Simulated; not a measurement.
**Run report: La₃Cr₂N₆, geometry relaxation (part 1 of 3)**

System: La₃Cr₂N₆ (11 atoms in the cell).
Method: DFT PBEsol, scalar-relativistic, plane waves, PAW, spin-polarised.

The structure derives from a Materials Project entry. Figures and captions count atoms from 1; the log counts them from 0 in places.

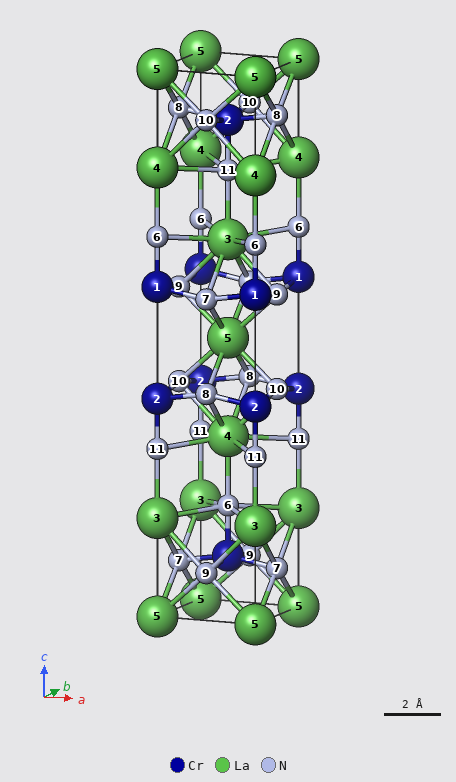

Fig. 1: The structure as given in the input (ball-and-stick view of the cell 2 times as large as that of the calculation, set on its symmetry axes, seen slightly off an axis; atoms are numbered from 1 in the order of the input). An atom can appear more than once, as a periodic image.

### Key numbers

```tsv
quantity	value
outcome	converged
space group (tolerance 0.01 Å)	I4/mmm (139)
electrons treated	91
free energy	−27465.9075 eV
Fermi energy	14.366 eV
gap on the k-point mesh	none (metallic)
net moment of the cell	−1.18 μB
integrated absolute moment	1.43 μB
pressure	−0.20 GPa
final volume	143.28 Å³
largest force (length of the vector) at the end	0.042 eV/Å
final cell	a = 10.265 Å, b = 10.265 Å, c = 10.265 Å, α = 158.65°, β = 158.65°, γ = 30.37°
hardware	8 threads of Arm Neoverse V2, 24 GiB of memory available, shared host
wall time	2 min (CPU time 15 min)
peak memory	1.4 GiB
```

### Notes

The electronic state found may not be the lowest one. Warnings of the run: another magnetic order may lie lower.

### Input
```yaml
crystal:
  lattice:
    - [-1.93177706, 1.93177706, 10.05489596]
    - [1.93177706, -1.93177706, 10.05489596]
    - [1.93177706, 1.93177706, -10.05489596]
  atoms:
    - { symbol: Cr, position: [0.60215226, 0.60215226, 0.0], spin: 0.81 }
    - { symbol: Cr, position: [0.39784774, 0.39784774, 0.0], spin: 0.81 }
    - { symbol: La, position: [0.17983787, 0.17983787, 0.0] }
    - { symbol: La, position: [0.82016213, 0.82016213, 0.0] }
    - { symbol: La, position: [0.0, 0.0, 0.0] }
    - { symbol: "N", position: [0.69374164, 0.69374164, 0.0] }
    - { symbol: "N", position: [0.58641833, 0.08641833, 0.5] }
    - { symbol: "N", position: [0.41358167, 0.91358167, 0.5] }
    - { symbol: "N", position: [0.08641833, 0.58641833, 0.5] }
    - { symbol: "N", position: [0.91358167, 0.41358167, 0.5] }
    - { symbol: "N", position: [0.30625836, 0.30625836, 0.0] }
basis:
  ecutwfc: 420
kpoints:
  mp_grid: { grid: [8, 8, 8] }
hamiltonian:
  xc: pbesol
scf:
  occupations: { method: gaussian, width: 0.1 }
output:
  forces: true
  stress: true
  eigenvalues: true
  populations: true
magnetization:
  spin_polarized: true
relax:
  adjacent_minimum: "off"
  f_tol: 0.05
  max_steps: 80
  cell: { stress_tol: 0.5 }
```

Launch command:
```bash
dft run input.yaml --threads 8 --pin off --max-ram 14336MiB --backend cpu --events-out ev --progress --plain --runs-dir out
```

### What the program printed
```
basis.fft_grid_basis auto: the FFT boxes are laid along the combinations [[1, 0, 1], [0, 1, 1], [0, 0, 1]] of the cell's own vectors, 3.864, 3.864 and 10.419 Å long. The dense box has 27×27×72 points. Along the cell's own vectors, as sized, it would have 72×72×72, 7.11 times as many. Of the 16 symmetry operations that the crystal satisfies within crystal.symmetry.tolerance (time reversal apart; of a slab, those that keep its plane) the dense box along the cell's own vectors carries 16, and the one as laid loses 12 of those. basis.fft_grid_basis: typed keeps the cell's own vectors: state it where this run's energies or levels are differenced outside the engine with another run's, or held beside a run that keeps those vectors.
La: projections on atomic orbitals take those of the free atom [Kr 4d10] 4f0 5s2 5p6 5d1 6s2, of charge +0.00 (hamiltonian.pseudopotentials.projection_atoms); the dataset's partial waves leave at most 1.9e-5 of an orbital's norm unspanned inside its sphere
Engine: dft, aarch64-unknown-linux-gnu
Pseudopotentials: kind: paw
Pseudopotential: Cr, paw, valence charge 14, recommended cutoff 420 eV (normal), Cr.paw
Pseudopotential: La, paw, valence charge 11, recommended cutoff 420 eV (normal), La.paw
Pseudopotential: N, paw, valence charge 5, recommended cutoff 420 eV (normal), N.paw
Functional definition: PBEsol
  exchange = pbesol_x
  correlation = pbesol_c
Crystal: 11 atoms, lattice volume = 150.090 Å³
Basis set: ecut = 420 eV, 2997 PW (Γ), FFT grids on a1+a3, a2+a3, a3, exchange–correlation on 54×54×144 points (8 copies of the dense FFT grid, shifted against one another)
Bands: 58, of which v1, the nominal top of the filled ones, is band 46 counted from 1 (45 counted from 0)
Symmetry: 16 space group operations
Space group: I4/mmm (ITA 139), of the structure as read, at distance tolerance 5.3e-5 Å
Magnetic group: BNS 139.531 (UNI 1191), of the structure as read, at distance tolerance 5.3e-5 Å
k-points: 59 of 512
Non-local potential: Cr, projectors of the file, l = 0: 3, l = 1: 2, l = 2: 3, l = 3: 1
Non-local potential: La, projectors of the file, l = 0: 3, l = 1: 2, l = 2: 2, l = 3: 3
Non-local potential: N, projectors of the file, l = 0: 2, l = 1: 2, l = 2: 1
PAW form: soft (Blöchl's): semilocal exchange-correlation on the pseudo side does not see the compensation charge
PAW frozen core: Cr, regenerated for the run's functional, and the local potential with it (the file was generated under x = pbe(κ = 0.804, μ = 0.2195149727645171), c = pbe(β = 0.06672455060314922))
PAW frozen core: La, regenerated for the run's functional, and the local potential with it (the file was generated under x = pbe(κ = 0.804, μ = 0.2195149727645171), c = pbe(β = 0.06672455060314922))
PAW frozen core: N, regenerated for the run's functional, and the local potential with it (the file was generated under x = pbe(κ = 0.804, μ = 0.2195149727645171), c = pbe(β = 0.06672455060314922))
PAW one-centre angular grid: Cr, 590 points (default); XC on 64 Gauss nodes
PAW one-centre angular grid: La, 590 points (default); XC on 64 Gauss nodes
PAW one-centre angular grid: N, 110 points (default); XC on 64 Gauss nodes
Initial density: superposition of atomic densities (chi_scale 0.1, normalization cell, long waves kept (reshape's long-wave potential 0.28 eV rms))
Starting moments: Σ|m| = 1.62 μB on 2 of 11 sites
Initial wavefunctions: pseudopotential atomic-orbital guess
Functional: x = pbesol(κ = 0.804, μ = 0.12345679012345678), c = pbesol(β = 0.046)
SCF iter   1: F=—  HF=-27457.383731 eV  |F-HF|=—  |Δ(HF+E_count)|=         —  Δρ=1.38e-1 (↑1.38e-1 ↓9.87e-2)  dr2=1.28e2  dr2_m=6.18e-1  M=0.847 μB ∫|m|=1.059 μB  β_m=0.30  ethr=3.10e-3  ⟨swp⟩=4.9  Hψ=22908  notcnv=0
Mixer restart at iter 1: flushing history
preconditioner: auto → Kerker (q_TF=auto, 2.510 Å⁻¹)  [metal: Δε(μ)=0.008 eV  Ē_g=10.472 eV  σ=0.100 eV  W_gap=0.04  n_scr=44 (ndim 8)  ℏωp=25.2 eV  f_vac=0.000  D(μ)=4.71/eV (n_scr^D=34)]
spin=Collinear: Kerker preconditioning applied to the charge; magnetization (m = ρ↑ − ρ↓) channel mixes plain (no charge-response kernel on spin).
SCF iter   2: F=—  HF=-27465.537203 eV  |F-HF|=—  |Δ(HF+E_count)|=    8.15e0  Δρ=2.22e-2 (↑2.22e-2 ↓2.10e-2)  dr2=4.32e0  dr2_m=2.36e-2  M=1.091 μB ∫|m|=1.310 μB  β_m=0.30  ethr=3.10e-3  ⟨swp⟩=8.6  Hψ=33350  notcnv=1  defer=733
SCF iter   3: F=—  HF=-27465.174362 eV  |F-HF|=—  |Δ(HF+E_count)|=   3.63e-1  Δρ=1.58e-2 (↑1.58e-2 ↓1.49e-2)  dr2=2.13e0  dr2_m=1.30e-2  M=1.155 μB ∫|m|=1.335 μB  β_m=0.58  ethr=3.10e-3  ⟨swp⟩=5.1  Hψ=13035  notcnv=0  defer=657
SCF iter   4: F=—  HF=-27465.447616 eV  |F-HF|=—  |Δ(HF+E_count)|=   2.73e-1  Δρ=9.82e-3 (↑9.82e-3 ↓7.30e-3)  dr2=6.08e-1  dr2_m=3.10e-3  M=1.239 μB ∫|m|=1.436 μB  β_m=0.70  ethr=2.34e-3  ⟨swp⟩=4.4  Hψ=14178  notcnv=0  defer=644
SCF iter   5: F=—  HF=-27465.678049 eV  |F-HF|=—  |Δ(HF+E_count)|=   2.30e-1  Δρ=5.25e-3 (↑5.25e-3 ↓3.38e-3)  dr2=1.94e-1  dr2_m=1.99e-3  M=1.255 μB ∫|m|=1.469 μB  β_m=0.82  ethr=6.68e-4  ⟨swp⟩=4.5  Hψ=12318  notcnv=0  defer=631
SCF iter   6: F=—  HF=-27465.695440 eV  |F-HF|=—  |Δ(HF+E_count)|=         —  Δρ=4.82e-3 (↑3.17e-3 ↓4.82e-3)  dr2=2.46e-2  dr2_m=1.90e-2  M=1.428 μB ∫|m|=1.721 μB  β_m=0.82  ethr=2.14e-4  ⟨swp⟩=4.3  Hψ=11437  notcnv=0  defer=626
Mixer restart at iter 6: flushing history
SCF iter   7: F=—  HF=-27465.694963 eV  |F-HF|=—  |Δ(HF+E_count)|=   4.77e-4  Δρ=3.06e-3 (↑3.06e-3 ↓1.94e-3)  dr2=9.10e-3  dr2_m=7.42e-3  M=1.499 μB ∫|m|=1.830 μB  β_m=0.91  ethr=2.70e-5  ⟨swp⟩=2.3  Hψ=10920  notcnv=0  defer=625
SCF iter   8: F=—  HF=-27465.693917 eV  |F-HF|=—  |Δ(HF+E_count)|=   1.05e-3  Δρ=2.93e-3 (↑1.10e-3 ↓2.93e-3)  dr2=1.80e-2  dr2_m=3.48e-3  M=1.559 μB ∫|m|=1.934 μB  β_m=0.95  ethr=1.00e-5  ⟨swp⟩=2.6  Hψ=13145  notcnv=0  defer=624
SCF iter   9: F=—  HF=-27465.693866 eV  |F-HF|=—  |Δ(HF+E_count)|=   5.11e-5  Δρ=1.38e-3 (↑1.38e-3 ↓3.33e-4)  dr2=3.16e-3  dr2_m=5.45e-4  M=1.651 μB ∫|m|=2.078 μB  β_m=0.93  ethr=1.00e-5  ⟨swp⟩=2.6  Hψ=13356  notcnv=0  defer=622
SCF iter  10: F=—  HF=-27465.693995 eV  |F-HF|=—  |Δ(HF+E_count)|=   1.28e-4  Δρ=3.54e-4 (↑3.54e-4 ↓3.12e-4)  dr2=8.72e-4  dr2_m=9.55e-6  M=1.662 μB ∫|m|=2.105 μB  β_m=0.82  ethr=3.47e-6  ⟨swp⟩=2.1  Hψ=12441  notcnv=0  defer=622
SCF iter  11: F=—  HF=-27465.693857 eV  |F-HF|=—  |Δ(HF+E_count)|=   1.37e-4  Δρ=1.59e-4 (↑1.59e-4 ↓8.49e-5)  dr2=1.04e-4  dr2_m=2.44e-6  M=1.668 μB ∫|m|=2.116 μB  β_m=0.78  ethr=9.58e-7  ⟨swp⟩=2.1  Hψ=9650  notcnv=0  defer=620
SCF iter  12: F=—  HF=-27465.693855 eV  |F-HF|=—  |Δ(HF+E_count)|=   2.34e-6  Δρ=6.01e-5 (↑6.01e-5 ↓3.91e-5)  dr2=3.36e-6  dr2_m=2.68e-6  M=1.670 μB ∫|m|=2.119 μB  β_m=0.88  ethr=1.15e-7  ⟨swp⟩=2.1  Hψ=9898  notcnv=0  defer=618
SCF iter  13: F=—  HF=-27465.693659 eV  |F-HF|=—  |Δ(HF+E_count)|=   1.96e-4  Δρ=1.74e-5 (↑1.74e-5 ↓1.69e-5)  dr2=2.38e-6  dr2_m=3.78e-8  M=1.672 μB ∫|m|=2.124 μB  β_m=0.94  ethr=3.70e-9  ⟨swp⟩=2.4  Hψ=12509  notcnv=0  defer=618
SCF iter  14: F=—  HF=-27465.693658 eV  |F-HF|=—  |Δ(HF+E_count)|=   1.85e-7  Δρ=5.39e-6 (↑5.39e-6 ↓3.16e-6)  dr2=9.89e-8  dr2_m=1.26e-8  M=1.672 μB ∫|m|=2.125 μB  β_m=0.94  ethr=2.62e-9  ⟨swp⟩=2.0  Hψ=9031  notcnv=0  defer=618
SCF iter  15: F=—  HF=-27465.693658 eV  |F-HF|=—  |Δ(HF+E_count)|=   1.23e-8  Δρ=5.28e-6 (↑5.28e-6 ↓1.79e-6)  dr2=8.39e-8  dr2_m=5.74e-9  M=1.672 μB ∫|m|=2.125 μB  β_m=0.97  ethr=1.09e-10  ⟨swp⟩=2.0  Hψ=11822  notcnv=0  defer=618
SCF iter  16: F=—  HF=-27465.693658 eV  |F-HF|=—  |Δ(HF+E_count)|=   1.35e-9  Δρ=8.75e-7 (↑8.75e-7 ↓8.56e-7)  dr2=2.96e-9  dr2_m=5.60e-10  M=1.673 μB ∫|m|=2.125 μB  β_m=0.98  ethr=9.22e-11  ⟨swp⟩=2.0  Hψ=9240  notcnv=0  defer=618
iter 17 did not close the SCF: its close was put off until two iterations running show no level that it waits for move by more than its bar (scf_convergence_deferred on its scf_iter line)
SCF iter  17: F=-27465.693658 eV  HF=-27465.693658 eV  |F-HF|=2.83e-9  |Δ(HF+E_count)|=  1.31e-10  Δρ=6.69e-7 (↑6.69e-7 ↓6.00e-7)  dr2=3.06e-9  dr2_m=2.97e-12  M=1.673 μB ∫|m|=2.125 μB  β_m=0.99  ethr=3.25e-12  ⟨swp⟩=20.9  Hψ=42238  notcnv=0
iter 18 did not close the SCF: its close was put off until two iterations running show no level that it waits for move by more than its bar (scf_convergence_deferred on its scf_iter line)
SCF iter  18: F=-27465.693658 eV  HF=-27465.693658 eV  |F-HF|=1.46e-11  |Δ(HF+E_count)|=  2.91e-10  Δρ=7.63e-8 (↑5.74e-8 ↓7.63e-8)  dr2=2.91e-11  dr2_m=7.71e-13  M=1.673 μB ∫|m|=2.125 μB  β_m=1.00  ethr=3.25e-12  ⟨swp⟩=1.3  Hψ=14999  notcnv=0
SCF iter  19: F=-27465.693658 eV  HF=-27465.693658 eV  |F-HF|=5.09e-11  |Δ(HF+E_count)|=    0.00e0  Δρ=1.22e-7 (↑1.22e-7 ↓5.77e-8)  dr2=6.03e-11  dr2_m=1.68e-12  M=1.673 μB ∫|m|=2.125 μB  ethr=1.00e-12  ⟨swp⟩=1.0  Hψ=14160  notcnv=0
SCF 1 converged in 19 iterations: F = -27465.693658 eV  dr2 = 6.03e-11
  greatest PAW one-centre occupation: 1.000 electrons in one spin orbital (limit 2), on the Cr atom at site 1 (counted from 0), in its partial waves of l = 0
relax step   1: F+E_penalty+E_count = -27465.69365848 eV  Δ(F+E_penalty+E_count) = +0.000e0 eV  max|allowed force component| = 5.077e-1 eV/Å  Δτ_max = 0.0000 Å  P = -8.525 GPa  Ω = 150.090 Å³  (19 SCF iters, dr2 threshold 1.00e-7 eV, accepted)
Crystal: 11 atoms, lattice volume = 138.223 Å³
Basis set: ecut = 420 eV, 2699 PW (Γ), FFT grids on a1+a3, a2+a3, a3, exchange–correlation on 54×54×144 points (8 copies of the dense FFT grid, shifted against one another)
Initial density: handed on by an earlier stage of this run
Starting moments: Σ|m| = 1.62 μB on 2 of 11 sites; this step starts from the density that it was given
Initial wavefunctions: those handed on with the density
```
